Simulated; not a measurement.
## Single-point calculation, with input and output: Ti

The run: single-point calculation of Ti (C2/c, 6 atoms in the cell). Method and program: DFT PBE, scalar-relativistic, plane waves, PAW, PAW set soft_1, no spin polarisation.

The structure derives from a Materials Project entry. Figures and captions count atoms from 1; the log counts them from 0 in places.

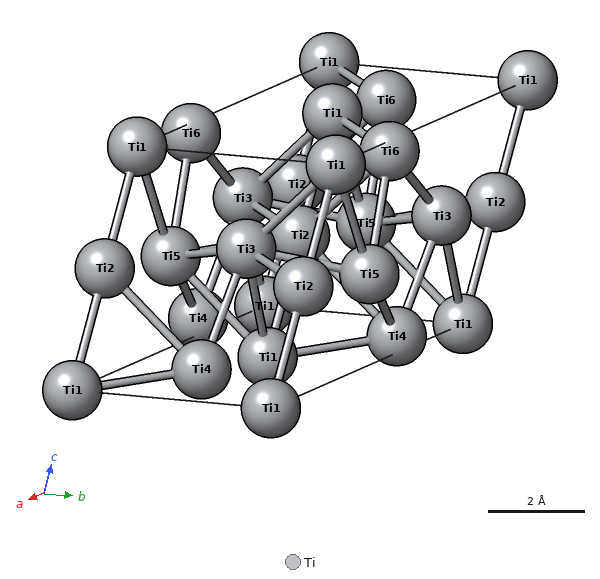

Fig. 1: The structure (ball-and-stick view of the cell 2 times as large as that of the calculation, set on its symmetry axes, seen slightly off an axis; atoms are numbered from 1 in the order of the input).

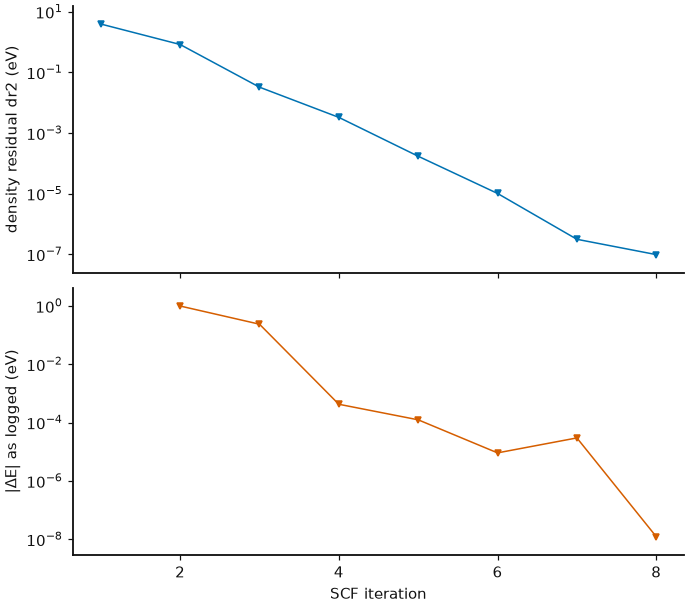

Fig. 2: Convergence of the self-consistent field: density residual dr2 and size of the energy change against the SCF iteration. The residual falls at every step.

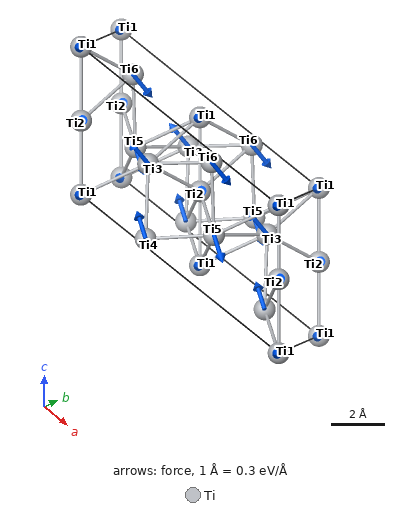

Fig. 3: Forces on the atoms as blue arrows (ball-and-stick view of the cell 2 times as large as that of the calculation, set on its symmetry axes, seen slightly off an axis; atoms are numbered from 1 in the order of the input). The largest act on Ti3, Ti4, Ti5, Ti6 (0.38 eV/Å); Ti1, Ti2 (0.15 eV/Å). The geometry is not a stationary point of this energy.

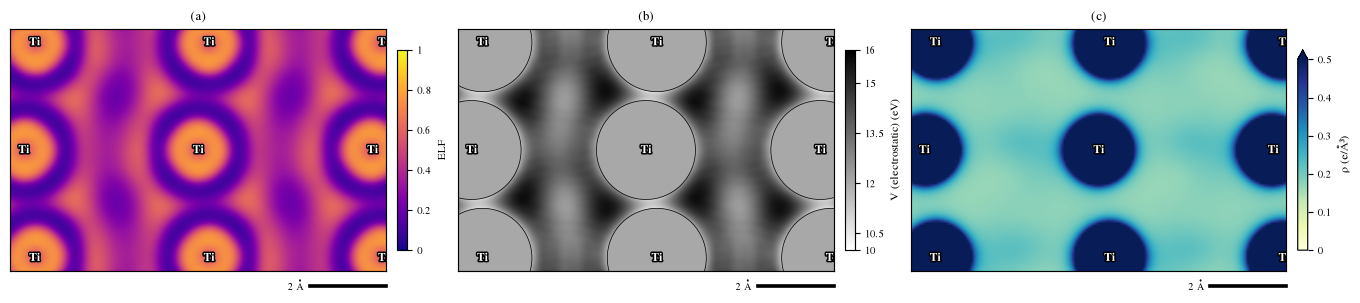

Fig. 4: (a) ELF; (b) electrostatic potential (local pseudopotential plus Hartree) felt by an electron; (c) valence pseudo-density on the (100) plane of the conventional cell. Grey discs, where drawn, cover atomic cores. Ti–Ti (2.85 Å): ρ at the midpoint is about 0.19 e/Å³; the ELF is about 0.20 at the midpoint (no shared electron pair). Away from the nuclei the density in this plane falls to 0.17 e/Å³ at its lowest. The strong features right at Ti lie inside the PAW spheres (semicore, d or f shells) and say nothing about bonding. Outside the cores the potential energy rises away from the atoms and is highest about 1.7 Å from the nearest atoms; outside the discs it spans about 5 eV, and its zero is arbitrary. Core electrons are frozen (PAW), so the fields are smoothed inside the atomic spheres.

These pictures come from the run below.

**Input**
```yaml
crystal:
  lattice:
    - [-4.5790987815, 0.0, 0.0]
    - [-2.2895493907, 3.9656158712, 2.8317615652]
    - [-2.2895493907, 3.9656158712, -2.8317615652]
  atoms:
    - { symbol: Ti, position: [0.0, 0.0, 0.0] }
    - { symbol: Ti, position: [0.0, 0.5, 0.5] }
    - { symbol: Ti, position: [0.6976771355, 0.5624982458, 0.1041684208] }
    - { symbol: Ti, position: [0.6356561979, 0.0624982458, 0.6041684208] }
    - { symbol: Ti, position: [0.3643438021, 0.4375017542, 0.8958315792] }
    - { symbol: Ti, position: [0.3023228645, 0.9375017542, 0.3958315792] }
basis:
  ecutwfc: 520.0
kpoints:
  mp_grid: { grid: [10, 10, 10] }
hamiltonian:
  xc: pbe
  pseudopotentials: { kind: paw, paw: { folder: soft_1 } }
scf:
  occupations: { method: gaussian, width: 0.15 }
output:
  forces: true
  stress: true
  eigenvalues: true
  write_density: true
  write_potential: true
  elf: true
  volumetric_format: npy
```

Launched with:
```bash
dft run input.yaml --threads 4 --pin off --max-ram 8192MiB --backend cpu --events-out ev --progress --plain --runs-dir out
```

**What the program printed**
```
Engine: dft, x86_64-unknown-linux-gnu
Pseudopotentials: kind: paw
Pseudopotential: Ti, paw, valence charge 12, recommended cutoff 420 eV (normal), [file]
Functional definition: PBE
  parameter kappa = 0.804
  parameter beta = 0.06672455060314922
  exchange = pbe_x(kappa = kappa, mu = beta*pi^2/3)
  correlation = pbe_c(beta = beta)
Crystal: 6 atoms, lattice volume = 102.844 Å³
Basis set: ecut = 520 eV, 2749 PW (Γ), exchange–correlation on 72×90×90 points (8 copies of the dense FFT grid, shifted against one another)
Bands: 44, of which v1, the nominal top of the filled ones, is band 36 counted from 1 (35 counted from 0)
Symmetry: 4 space group operations
Space group: C2/c (ITA 15), of the structure as read, at distance tolerance 4.7e-5 Å
k-points: 282 of 1000
Non-local potential: Ti, projectors of the file, l = 0: 3, l = 1: 2, l = 2: 3, l = 3: 1
PAW form: soft (Blöchl's): semilocal exchange-correlation on the pseudo side does not see the compensation charge
PAW one-centre angular grid: Ti, 590 points (default); XC on 64 Gauss nodes
Initial density: superposition of atomic densities (chi_scale 0.1, normalization cell)
Initial wavefunctions: pseudopotential atomic-orbital guess
Functional: x = pbe(κ = 0.804, μ = 0.2195149727645171), c = pbe(β = 0.06672455060314922)
SCF iter   1: F=—  HF=-14999.164255 eV  |F-HF|=—  |Δ(HF+E_count)|=         —  Δρ=5.90e-2  dr2=3.94e0  ethr=3.10e-3  ⟨swp⟩=6.1  Hψ=43392  notcnv=0
preconditioner: auto → Kerker (q_TF=auto, 2.571 Å⁻¹)  [metal: Δε(μ)=0.006 eV  Ē_g=2.698 eV  σ=0.150 eV  W_gap=0.02  n_scr=24 (ndim 8)  ℏωp=17.9 eV  f_vac=0.000  D(μ)=5.23/eV (n_scr^D=46)]
SCF iter   2: F=—  HF=-14998.177867 eV  |F-HF|=—  |Δ(HF+E_count)|=   9.86e-1  Δρ=2.63e-2  dr2=8.32e-1  ethr=3.10e-3  ⟨swp⟩=2.8  Hψ=20857  notcnv=0  defer=238
SCF iter   3: F=—  HF=-14997.942368 eV  |F-HF|=—  |Δ(HF+E_count)|=   2.35e-1  Δρ=5.82e-3  dr2=3.26e-2  ethr=1.15e-3  ⟨swp⟩=2.2  Hψ=17348  notcnv=0  defer=238
SCF iter   4: F=—  HF=-14997.942791 eV  |F-HF|=—  |Δ(HF+E_count)|=   4.23e-4  Δρ=1.53e-3  dr2=3.29e-3  ethr=4.53e-5  ⟨swp⟩=2.0  Hψ=17062  notcnv=0  defer=237
SCF iter   5: F=—  HF=-14997.942667 eV  |F-HF|=—  |Δ(HF+E_count)|=   1.24e-4  Δρ=4.05e-4  dr2=1.72e-4  ethr=4.56e-6  ⟨swp⟩=1.7  Hψ=12868  notcnv=0  defer=236
SCF iter   6: F=—  HF=-14997.942676 eV  |F-HF|=—  |Δ(HF+E_count)|=   9.12e-6  Δρ=8.16e-5  dr2=1.02e-5  ethr=2.39e-7  ⟨swp⟩=2.0  Hψ=15021  notcnv=0  defer=236
SCF iter   7: F=—  HF=-14997.942706 eV  |F-HF|=—  |Δ(HF+E_count)|=   2.97e-5  Δρ=1.58e-5  dr2=3.14e-7  ethr=1.42e-8  ⟨swp⟩=1.6  Hψ=12893  notcnv=0  defer=236
SCF iter   8: F=-14997.942705 eV  HF=-14997.942706 eV  |F-HF|=8.50e-8  |Δ(HF+E_count)|=   1.23e-8  Δρ=7.18e-6  dr2=9.81e-8  ethr=1.39e-10  ⟨swp⟩=12.9  Hψ=76068  notcnv=0
SCF 1 converged in 8 iterations: F = -14997.942705 eV  dr2 = 9.81e-8
  greatest PAW one-centre occupation: 0.999 electrons in one spin orbital (limit 2), on the Ti atom at site 1 (counted from 0), in its partial waves of l = 0
SCF converged after 8 iterations
Free energy (F): -14997.942705 eV
Harris-Foulkes:  -14997.942706 eV  (|F-HF|=8.50e-8)
Internal energy: -14997.870227 eV  (E = F + TS)
E sigma→0 (E₀):  -14997.906466 eV
Entropy (-TS):   -0.072479 eV (-12.080 meV/atom)
Fermi energy:    13.333032 eV
--- Per-component energies (eV) ---
  E_band       = -937.299186
  E_kinetic    = 1688.931678
  E_local      = -5216.701728  (includes V_loc(G=0)·N_el)
  E_nonlocal   = 364.036386
  E_hartree    = 2072.340007
  E_xc         = -697.447423
  E_vxc        = -873.411053  (∫ρ·V_xc dr)
  E_paw        = -6253.862769  (= ΣΔE_a)
  E_vpaw       = -1044.827924  (= ΣTr[D̂ρ^β])
  E_aug_tail   = -0.000173  (compensation charges beyond the density's cutoff)
  E_ewald      = -6955.166204
  E_smearing   = -0.072479  (= −TS)
  E_closure    = 0.000000  (closes the sum)
  Σ components = -14997.942705   (vs F -14997.942705, Δ=0.00e0)
--- Forces (eV/Å), atoms counted from 1 ---
  atom   1  Ti     0.14821964    -0.00000000    -0.00000000
  atom   2  Ti    -0.14821964     0.00000000     0.00000000
  atom   3  Ti     0.18351403    -0.17076223     0.28873028
  atom   4  Ti    -0.18351403    -0.17076223     0.28873028
  atom   5  Ti     0.18351403     0.17076223    -0.28873028
  atom   6  Ti    -0.18351403     0.17076223    -0.28873028
  max |Σ_I F_I| component: 5.55e-17 eV/Å
--- Stress (GPa, compression-positive) ---
        1.316844      -0.000000      -0.000000
       -0.000000      -0.673260      -0.144308
       -0.000000      -0.144307       0.042536
  P = ⅓ Tr σ = 0.2287 GPa (2.287 kbar)
--- Band table (eV; the first three rows and the last of 282) ---
  k-point 0: bands = ["-43.3937", "-43.3167", "-43.1917", "-43.1076", "-43.0497", "-43.0458", "-19.8611", "-19.8037", "-19.7695", "-19.7337", "-19.6768", "-19.6756", "-19.6247", "-19.6213", "-19.5950", "-19.4610", "-19.3863", "-19.3645", "-19.2474", "-19.1908", "-19.1445", "-19.1127", "-19.0852", "-19.0714", "7.3043", "10.8826", "11.3493", "11.5345", "11.8327", "12.1183", "12.4732", "12.6511", "12.6856", "12.7880", "12.8622", "12.9975", "13.2747", "13.5931", "14.0568", "14.1423", "14.2864", "14.5258", "14.6106", "14.6660"]
  k-point 1: bands = ["-43.3914", "-43.3181", "-43.1905", "-43.1114", "-43.0485", "-43.0455", "-19.8525", "-19.7964", "-19.7736", "-19.7451", "-19.6769", "-19.6571", "-19.6502", "-19.5843", "-19.5827", "-19.4598", "-19.3980", "-19.3738", "-19.2406", "-19.2034", "-19.1550", "-19.1175", "-19.0865", "-19.0736", "7.3902", "10.9218", "11.2616", "11.5684", "11.8353", "12.1366", "12.3789", "12.5260", "12.6575", "12.7720", "12.8533", "13.0201", "13.3768", "13.6216", "14.0262", "14.1873", "14.2500", "14.5558", "14.5713", "14.7011"]
  k-point 2: bands = ["-43.3848", "-43.3223", "-43.1869", "-43.1211", "-43.0458", "-43.0447", "-19.8299", "-19.7897", "-19.7806", "-19.7419", "-19.7059", "-19.6294", "-19.6226", "-19.5496", "-19.5494", "-19.4564", "-19.4245", "-19.4002", "-19.2408", "-19.2263", "-19.1855", "-19.1298", "-19.0900", "-19.0795", "7.6432", "10.8974", "11.1371", "11.6441", "11.8674", "12.1467", "12.1568", "12.3560", "12.5635", "12.7478", "12.7583", "13.0634", "13.5459", "13.7616", "13.9578", "14.1639", "14.2851", "14.5629", "14.6081", "14.7408"]
  k-point 281: bands = ["-43.3619", "-43.3285", "-43.1468", "-43.1158", "-43.0920", "-43.0620", "-19.8843", "-19.7961", "-19.7648", "-19.7272", "-19.6992", "-19.6004", "-19.5557", "-19.5117", "-19.4780", "-19.4361", "-19.4052", "-19.3807", "-19.2854", "-19.2794", "-19.2262", "-19.2145", "-19.1081", "-19.0880", "9.9444", "10.3094", "10.8361", "11.0617", "11.1522", "12.0519", "12.1946", "12.4516", "12.7491", "12.9882", "13.0516", "13.1999", "13.3770", "13.5179", "13.6428", "13.7978", "14.1501", "14.3947", "14.5061", "14.6451"]
```

**Results in brief**

| quantity | value |
| --- | --- |
| outcome | converged |
| space group (tolerance 0.01 Å) | C2/c (15) |
| electrons treated | 72 |
| free energy | −14997.9427 eV |
| Fermi energy | 13.333 eV |
| gap on the k-point mesh | none (metallic) |
| pressure | 0.23 GPa |
| largest force (length of the vector) | 0.382 eV/Å |
| hardware | 4 threads of Intel Xeon (Sapphire Rapids), 32 GiB of memory available, shared host |
| wall time | 21 s (CPU time 83 s) |
| peak memory | 1.4 GiB |
